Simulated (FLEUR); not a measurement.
## NdSb: a ladder in the Hubbard U

Aim: see how far the moments and order energies of NdSb move with the Hubbard U, and what each rung costs.

Calculated with FLEUR MaX-R8.1; PBE with several values of U; all-electron FLAPW, Dirac cores, scalar-relativistic bands.

## 1. The structure

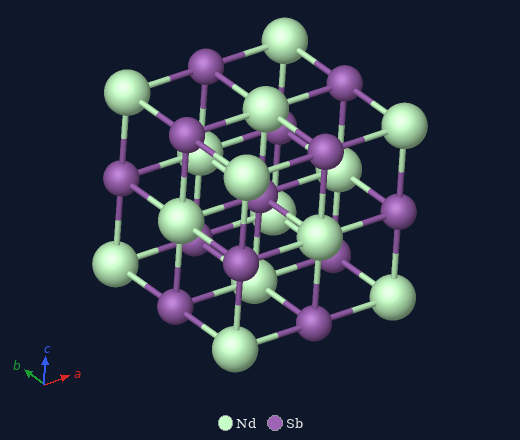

The cell as given, from a free direction (neodymium light green, antimony purple). This picture shows the conventional cell, with its axes. Some periodic images of atoms are drawn too.

## 2. Rung 1 (U = 1 eV on Nd f), start ferro +

Each rung takes a larger U, to see how far the results hang on a number that is chosen.

The file n_mmp_mat seeds the f occupations with whole cubic orbitals by Hund's first rule, so that the U acts from the first pass. inpgen writes inp.xml from crystal.txt; cutoffs, mixing, functional, smearing and local orbitals are then set in the file. The k list default-1 (kpts.xml, not shown) is a Γ-centred 8×8×8 mesh; where the ranks do not divide the number of points, some are split in two of half the weight.

inp.xml reads:

```
<?xml version="1.0" encoding="UTF-8" standalone="no"?>
<fleurInput fleurInputVersion="0.39">
   <comment>
      NdSb
   </comment>
   <calculationSetup>
      <cutoffs Kmax="3.6" Gmax="10.8" GmaxXC="10.8" numbands="0"/>
      <scfLoop itmax="130" minDistance="0.0001" maxIterBroyd="15" imix="Anderson" alpha="0.05" precondParam="0.0" spinf="2.0" sdNocoIR="T"/>
      <coreElectrons ctail="T" frcor="F" kcrel="0" coretail_lmax="0"/>
      <xcFunctional name="pbe" relativisticCorrections="F"/>
      <magnetism jspins="2"/>
      <soc l_soc="F" theta="0.0" phi="0.0" spav="F"/>
      <expertModes spex="0" secvar="F"/>
      <geometryOptimization l_f="F" forcealpha="1.0" forcemix="BFGS" epsdisp="0.00001" epsforce="0.00001"/>
      <ldaU l_linMix="F" mixParam="0.05" spinf="1.0"/>
   </calculationSetup>
   <cell>
      <bzIntegration valenceElectrons="29.0" mode="hist" fermiSmearingEnergy="0.00293995">
         <kPointListSelection listName="default-1"/>
         <xi:include xmlns:xi="http://www.w3.org/2001/XInclude" href="kpts.xml"> </xi:include>
      </bzIntegration>
      <xi:include xmlns:xi="http://www.w3.org/2001/XInclude" href="sym.xml"> </xi:include>
      <bulkLattice scale="1.0">
         <bravaisMatrix>
            <row-1>    0.0000000000000000     5.9885420888573995     5.9885420888573995</row-1>
            <row-2>    5.9885420888573995     0.0000000000000000     5.9885420888573995</row-2>
            <row-3>    5.9885420888573995     5.9885420888573995     0.0000000000000000</row-3>
         </bravaisMatrix>
      </bulkLattice>
   </cell>
   <atomSpecies>
      <species name="Neodymium 3.000" element="Nd" atomicNumber="60">
         <mtSphere radius="2.8" gridPoints="925" logIncrement="0.014"/>
         <atomicCutoffs lmax="10" lnonsphr="8"/>
         <electronConfig flipSpins="F">
            <coreConfig>(1s1/2) (2s1/2) (2p1/2) (2p3/2) (3s1/2) (3p1/2) (3p3/2) (4s1/2) (3d3/2) (3d5/2) (4p1/2) (4p3/2) (4d3/2) (4d5/2)</coreConfig>
            <valenceConfig>(5s1/2) (5p1/2) (5p3/2) (6s1/2) (4f5/2) (4f7/2)</valenceConfig>
            <stateOccupation state="(4f5/2)" spinUp="1.2142857142857" spinDown="0.5"/>
            <stateOccupation state="(4f7/2)" spinUp="2.2857142857143" spinDown="0.0"/>
         </electronConfig>
         <energyParameters s="6" p="6" d="5" f="4"/>
         <ldaU l="3" U="1.0" J="0.0" l_amf="F"/>
         <lo type="SCLO" l="0" n="5" eDeriv="0"/>
         <lo type="SCLO" l="1" n="5" eDeriv="0"/>
      </species>
      <species name="Antimony (Sb)" element="Sb" atomicNumber="51">
         <mtSphere radius="2.8" gridPoints="925" logIncrement="0.014"/>
         <atomicCutoffs lmax="10" lnonsphr="8"/>
         <electronConfig flipSpins="F">
            <coreConfig>(1s1/2) (2s1/2) (2p1/2) (2p3/2) (3s1/2) (3p1/2) (3p3/2) (4s1/2) (3d3/2) (3d5/2) (4p1/2) (4p3/2)</coreConfig>
            <valenceConfig>(5s1/2) (4d3/2) (4d5/2) (5p1/2) (5p3/2)</valenceConfig>
            <stateOccupation state="(5p1/2)" spinUp="0.500000" spinDown="0.500000"/>
            <stateOccupation state="(5p3/2)" spinUp="1.000000" spinDown="1.000000"/>
         </electronConfig>
         <energyParameters s="5" p="5" d="5" f="4"/>
         <lo type="SCLO" l="2" n="4" eDeriv="0"/>
      </species>
   </atomSpecies>
   <atomGroups>
      <atomGroup species="Neodymium 3.000">
         <relPos label="                   1">.0000000000 .0000000000 .0000000000</relPos>
         <force calculate="T" relaxXYZ="TTT"/>
      </atomGroup>
      <atomGroup species="Antimony (Sb)">
         <relPos label="                   2">1.000/2.000 1.000/2.000 1.000/2.000</relPos>
         <force calculate="T" relaxXYZ="TTT"/>
      </atomGroup>
   </atomGroups>
   <output dos="F" band="F" slice="F">
      <bandDOS minEnergy="-.5*Htr" maxEnergy="0.5*Htr" sigma="0.015" storeEVData="T"/>
      <plotting iplot="0" polar="F">
         <plot TwoD="T" vec1="  1.0  0.0  0.0" vec2="  0.0  1.0  0.0" vec3="  0.0  0.0  1.0" zero="  0.0  0.0  0.0" file="plot"/>
      </plotting>
      <moessbauerParams electricFieldGradient="F" isomerShift="F" coreHyperfine="F" valenceHyperfine="F"/>
   </output>
</fleurInput>
```

crystal.txt reads:

```
NdSb
&input film=F cartesian=F /
0.00000000000  3.16900000000  3.16900000000
3.16900000000  0.00000000000  3.16900000000
3.16900000000  3.16900000000  0.00000000000
1.8897261246
1.0 1.0 1.0

2
60 0.00000000000  0.00000000000  0.00000000000 : 3.000
51 0.50000000000  0.50000000000  0.50000000000

&kpt div1=8 div2=8 div3=8 gamma=T /
```

The run is started by

```bash
OMP_NUM_THREADS=1 inpgen -f crystal.txt > inpgen.log  # inp.xml is then edited as shown
OMP_NUM_THREADS=1 mpirun -n 4 fleur_MPI > fleur.log
```

What it wrote:

```text
Welcome to FLEUR        (www.flapw.de)
      MaX-Release 8.1          (www.max-centre.eu)

 ========== k-point set info ==========
 Selected k-point list: default-1
 k-point list type: mesh
 0 x 0 x 0
 Number of k points: 32

 ------------Calculation Setup---------------------------
 Number of MPI-tasks      :            4
 Number of PE/node        :            4
 Number of OMP-threads    :            1
 k-points in parallel     :            4
 pe's per k-point         :            1
 No of k-point loops      :            8
 Eigenvalue solver        :       lapack
 Number of basis functions:          366
 Approximate size of matrices (H+S) per k-point:         0.002 GB
 --------------------------------------------------------
 Iteration:     1   Distance:      48.90997172 me/bohr^3
 Iteration:     2   Distance:      26.79153398 me/bohr^3
 Iteration:     3   Distance:      24.85106741 me/bohr^3
 Iteration:     4   Distance:      73.70143582 me/bohr^3
 Iteration:     5   Distance:      78.99129103 me/bohr^3
 Iteration:     6   Distance:      84.27353367 me/bohr^3
 Invalid elements in DFT+U matrix after mixing:
 Reset of history
 Iteration:     7   Distance:      85.30703310 me/bohr^3
 Iteration:     8   Distance:      74.45575685 me/bohr^3
 Iteration:     9   Distance:      51.10037826 me/bohr^3
 Iteration:    10   Distance:      40.40168576 me/bohr^3
[... 12 iterations left out ...]
 Iteration:    23   Distance:       0.25359218 me/bohr^3
 Iteration:    24   Distance:       0.01266477 me/bohr^3
 Iteration:    25   Distance:       0.01004405 me/bohr^3
 Iteration:    26   Distance:       0.00830216 me/bohr^3
 Iteration:    27   Distance:       0.00500294 me/bohr^3
 Iteration:    28   Distance:       0.00184805 me/bohr^3
 Iteration:    29   Distance:       0.00121545 me/bohr^3
 Iteration:    30   Distance:       0.00043040 me/bohr^3
 Iteration:    31   Distance:       0.00013745 me/bohr^3
 Iteration:    32   Distance:       0.00005517 me/bohr^3

 ********************************************************************
 Run finished successfully
 Stop message:
   all done
 ********************************************************************

--- out.xml (last complete iteration) ---
<iteration numberForCurrentRun="   32" overallNumber="   32">
         [... left out ...]
         <bandgap value="0.0000000004" units="eV"/>
         <sumValenceSingleParticleEnergies value="-9.9599051428" units="Htr"/>
         <FermiEnergy value="0.2723567417" units="Htr"/>
         <valenceDensity>
            <mtCharges spin="1">
               <mtCharge atomType="1" total="7.4761885" s="1.0425567" p="2.9120367" d="0.3643473" f="3.1553945"/>
               <mtCharge atomType="2" total="6.8523374" s="0.7359941" p="1.1044922" d="5.0038498" f="0.0059358"/>
            </mtCharges>
            <mtCharges spin="2">
               <mtCharge atomType="1" total="4.3375476" s="1.0394668" p="2.9013625" d="0.3306016" f="0.0641041"/>
               <mtCharge atomType="2" total="6.9229213" s="0.7413932" p="1.1733103" d="5.0015956" f="0.0049691"/>
            </mtCharges>
            <spinDependentCharge spin="1" total="16.0440255" interstitial="1.7154996" mtSpheres="14.3285260"/>
            <spinDependentCharge spin="2" total="12.9559745" interstitial="1.6955055" mtSpheres="11.2604690"/>
            <totalCharge value="29.0000000000"/>
         </valenceDensity>
         [... left out ...]
         <magneticMomentsInMTSpheres units="muBohr">
            <globalMagMoment atomType="1" vec="0.00000   0.00000   3.13864"/>
            <localMagMoment atomType="1" vec="0.00000   0.00000   3.13864"/>
            <globalMagMoment atomType="2" vec="0.00000   0.00000  -0.07058"/>
            <localMagMoment atomType="2" vec="0.00000   0.00000  -0.07058"/>
         </magneticMomentsInMTSpheres>
         [... left out ...]
         <totalEnergy value="   -16113.7860443108" units="Htr">
            <sumOfEigenvalues value="    -9862.9292769295">
               <coreElectrons value="-9852.9693717867"/>
               <valenceElectrons value="-9.9599051428"/>
            </sumOfEigenvalues>
            <densityCoulombPotentialIntegral value="-26576.2244864205"/>
            <densityEffectivePotentialIntegral value="-27090.7545899398"/>
            <chargeDenXCDenIntegral value="-394.0065878346"/>
            <FockExchangeEnergyValence value="0.0000000000"/>
            <FockExchangeEnergyCore value="0.0000000000"/>
         [... left out ...]
            <dftUCorrection value="-0.0531246184"/>
            <tkbTimesEntropy value="0.0008341707"/>
            <freeEnergy value="-16113.7868784814"/>
            <extrapolationTo0K value="-16113.7864613961"/>
         </totalEnergy>
         [... left out ...]
         <ldaUDensityMatrixConvergence>
            <distance spin="1" distance="0.000001"/>
            <distance spin="2" distance="0.000001"/>
         </ldaUDensityMatrixConvergence>
         <densityConvergence units="me/bohr^3">
            <chargeDensity spin="1" distance="0.0000329167"/>
            <chargeDensity spin="2" distance="0.0000288332"/>
            <overallChargeDensity distance="0.0000551698"/>
            <spinDensity distance="0.0000280360"/>
         </densityConvergence>
      </iteration>
```

Run time: 29 s. Hardware: 4 MPI ranks of Intel Xeon 6975P-C (Granite Rapids), shared host; peak memory 0.28 GiB; 1.9 min of CPU time.

Spin moment in the muffin-tin sphere by atom:

| atom | spin moment in the muffin-tin sphere (μB) |
| --- | --- |
| Nd1 | 3.14 |
| Sb2 | -0.07 |

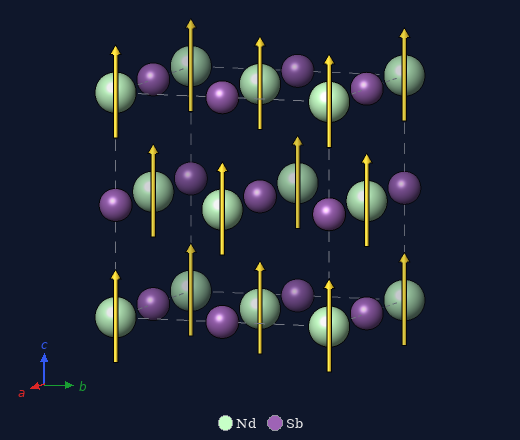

Spin moment in the muffin-tin sphere as arrows, the longest 3.14 μB. Up and down stand for the sign. Arrows give size and sign along the axis of quantisation, drawn up and down the page. Some periodic images of atoms are drawn too.

This step gave:

```yaml
free_energy: -438478.4786 eV
program_s_band_gap_on_this_mesh_in_a_metal_only_a_level_spacing: 4.00e-10 eV
magnetization: 3.088 μB
final_state: ferromagnetic, with opposed induced moments
```

After 32 cycles the largest moment stands at 3.14 μB.

## 3. Rung 1 (U = 1 eV on Nd f), start antiferro q=(0,1/2,1/2) +-

The second start gives the energy difference between the two end states, the quantity that is followed up the ladder. Its q is in fractions of the primitive cell's reciprocal vectors.

The k list default-1 (kpts.xml, not shown) is a Γ-centred 8×4×8 mesh.

Changes to inp.xml since step 2:

```diff
@@ -17,3 +17,3 @@
    <cell>
-      <bzIntegration valenceElectrons="29.0" mode="hist" fermiSmearingEnergy="0.00293995">
+      <bzIntegration valenceElectrons="58.0" mode="hist" fermiSmearingEnergy="0.00293995">
          <kPointListSelection listName="default-1"/>
@@ -25,4 +25,4 @@
             <row-1>    0.0000000000000000     5.9885420888573995     5.9885420888573995</row-1>
-            <row-2>    5.9885420888573995     0.0000000000000000     5.9885420888573995</row-2>
-            <row-3>    5.9885420888573995     5.9885420888573995     0.0000000000000000</row-3>
+            <row-2>   11.9770841777147989     0.0000000000000000    11.9770841777147989</row-2>
+            <row-3>   11.9770841777147989     5.9885420888573995     5.9885420888573995</row-3>
          </bravaisMatrix>
@@ -39,2 +39,16 @@
             <stateOccupation state="(4f7/2)" spinUp="2.2857142857143" spinDown="0.0"/>
+         </electronConfig>
+         <energyParameters s="6" p="6" d="5" f="4"/>
+         <ldaU l="3" U="1.0" J="0.0" l_amf="F"/>
+         <lo type="SCLO" l="0" n="5" eDeriv="0"/>
+         <lo type="SCLO" l="1" n="5" eDeriv="0"/>
+      </species>
+      <species name="Neodymium -3.000" element="Nd" atomicNumber="60">
+         <mtSphere radius="2.8" gridPoints="925" logIncrement="0.014"/>
+         <atomicCutoffs lmax="10" lnonsphr="8"/>
+         <electronConfig flipSpins="F">
+            <coreConfig>(1s1/2) (2s1/2) (2p1/2) (2p3/2) (3s1/2) (3p1/2) (3p3/2) (4s1/2) (3d3/2) (3d5/2) (4p1/2) (4p3/2) (4d3/2) (4d5/2)</coreConfig>
+            <valenceConfig>(5s1/2) (5p1/2) (5p3/2) (6s1/2) (4f5/2) (4f7/2)</valenceConfig>
+            <stateOccupation state="(4f5/2)" spinUp="0.5" spinDown="1.2142857142857"/>
+            <stateOccupation state="(4f7/2)" spinUp="0.0" spinDown="2.2857142857143"/>
          </electronConfig>
@@ -63,4 +77,12 @@
       </atomGroup>
+      <atomGroup species="Neodymium -3.000">
+         <relPos label="                   2">.0000000000 1.000/2.000 .0000000000</relPos>
+         <force calculate="T" relaxXYZ="TTT"/>
+      </atomGroup>
       <atomGroup species="Antimony (Sb)">
-         <relPos label="                   2">1.000/2.000 1.000/2.000 1.000/2.000</relPos>
+         <relPos label="                   3">1.000/2.000 .0000000000 1.000/2.000</relPos>
+         <force calculate="T" relaxXYZ="TTT"/>
+      </atomGroup>
+      <atomGroup species="Antimony (Sb)">
+         <relPos label="                   4">1.000/2.000 1.000/2.000 1.000/2.000</relPos>
          <force calculate="T" relaxXYZ="TTT"/>
```

crystal.txt reads:

```
NdSb
&input film=F cartesian=F /
0.00000000000  3.16900000000  3.16900000000
6.33800000000  0.00000000000  6.33800000000
6.33800000000  3.16900000000  3.16900000000
1.8897261246
1.0 1.0 1.0

4
60 0.00000000000  0.00000000000  0.00000000000 : 3.000
60 0.00000000000  0.50000000000  0.00000000000 : -3.000
51 0.50000000000  0.00000000000  0.50000000000
51 0.50000000000  0.50000000000  0.50000000000

&kpt div1=8 div2=4 div3=8 gamma=T /
```

What it wrote:

```text
[banner, memory and clock lines left out]
Welcome to FLEUR        (www.flapw.de)
      MaX-Release 8.1          (www.max-centre.eu)

 ========== k-point set info ==========
 Selected k-point list: default-1
 k-point list type: mesh
 0 x 0 x 0
 Number of k points: 80

 [... set-up left out ...]
 Iteration:     1   Distance:      49.62090728 me/bohr^3
 Iteration:     2   Distance:      26.74604822 me/bohr^3
 Iteration:     3   Distance:      24.90298763 me/bohr^3
 Iteration:     4   Distance:      68.06205209 me/bohr^3
 Iteration:     5   Distance:      73.08260464 me/bohr^3
 Iteration:     6   Distance:      74.02217581 me/bohr^3
 Invalid elements in DFT+U matrix after mixing:
 Reset of history
 Iteration:     7   Distance:      74.13917773 me/bohr^3
 Iteration:     8   Distance:      32.66118961 me/bohr^3
[... lines left out ...]
[... 31 iterations left out ...]
[... lines left out ...]
 Iteration:    46   Distance:       0.00084017 me/bohr^3
 Iteration:    47   Distance:       0.00109022 me/bohr^3
 Iteration:    48   Distance:       0.00091912 me/bohr^3
 Iteration:    49   Distance:       0.00035796 me/bohr^3
 Iteration:    50   Distance:       0.00011029 me/bohr^3
 Iteration:    51   Distance:       0.00002643 me/bohr^3

 ********************************************************************
 Run finished successfully
 Stop message:
   all done
 ********************************************************************

--- out.xml (last complete iteration) ---
<iteration numberForCurrentRun="   51" overallNumber="   51">
         [... left out ...]
         <bandgap value="0.1427582356" units="eV"/>
         <sumValenceSingleParticleEnergies value="-19.9074461028" units="Htr"/>
         <FermiEnergy value="0.2723139759" units="Htr"/>
         [... left out ...]
         <magneticMomentsInMTSpheres units="muBohr">
            <globalMagMoment atomType="1" vec="0.00000   0.00000   3.17967"/>
            <globalMagMoment atomType="2" vec="0.00000   0.00000  -3.17967"/>
            <globalMagMoment atomType="3" vec="0.00000   0.00000   0.02376"/>
            <globalMagMoment atomType="4" vec="0.00000   0.00000  -0.02376"/>
         </magneticMomentsInMTSpheres>
         [... left out ...]
         <totalEnergy value="   -32227.5733010195" units="Htr">
            <sumOfEigenvalues value="   -19725.7081488219">
               <coreElectrons value="-19705.8007027191"/>
               <valenceElectrons value="-19.9074461028"/>
            </sumOfEigenvalues>
         [... left out ...]
            <freeEnergy value="-32227.5745542637"/>
            <extrapolationTo0K value="-32227.5739276416"/>
         </totalEnergy>
         [... left out ...]
         <ldaUDensityMatrixConvergence>
            <distance spin="1" distance="0.000004"/>
            <distance spin="2" distance="0.000004"/>
         </ldaUDensityMatrixConvergence>
         <densityConvergence units="me/bohr^3">
            <chargeDensity spin="1" distance="0.0000179285"/>
            <chargeDensity spin="2" distance="0.0000171139"/>
            <overallChargeDensity distance="0.0000264285"/>
            <spinDensity distance="0.0000230254"/>
         </densityConvergence>
      </iteration>
```

Elapsed: 7.1 min, on 4 MPI ranks; peak memory 0.58 GiB; 28 min of CPU time.

Spin moment in the muffin-tin sphere by atom:

| atom | spin moment in the muffin-tin sphere (μB) |
| --- | --- |
| Nd1 | 3.18 |
| Nd2 | -3.18 |
| Sb3 | 0.02 |
| Sb4 | -0.02 |

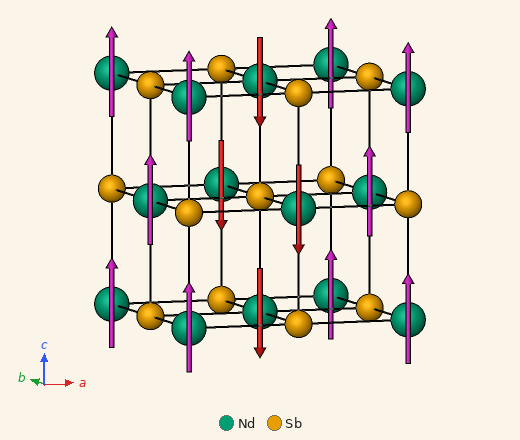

Spin moment in the muffin-tin sphere as arrows, the longest 3.18 μB. Up and down stand for the sign. Arrows give size and sign along the axis of quantisation, drawn up and down the page. The two directions have two colours. Some periodic images of atoms are drawn too.

Read from the output:

| Quantity | Value |
| --- | --- |
| free energy | -876956.9790 eV |
| program's band gap on this mesh (in a metal only a level spacing) | 0.1428 eV |
| magnetization | 0 μB |
| final state | antiferromagnetic |

This start lies -10.8 meV a seeded atom from the first; its largest moment is 3.18 μB.

[end of part 1 of 4]

[Logs and program files are shortened in this print: banners, set-up blocks, solver, clock and traceback lines can be left out without a mark of their own.]

[Logs are printed without paths, hosts, clocks, repeated set-up lines and the standing remarks that a program may print on its own settings, such as how far it seeks lower states.]

[Hosts, paths, dates, database ids (printed as entryN), source tags and the programs' standing remarks are cut or masked in the printed files.]

[Where a cell is said to come from a database of computed structures, the database is the Materials Project.]
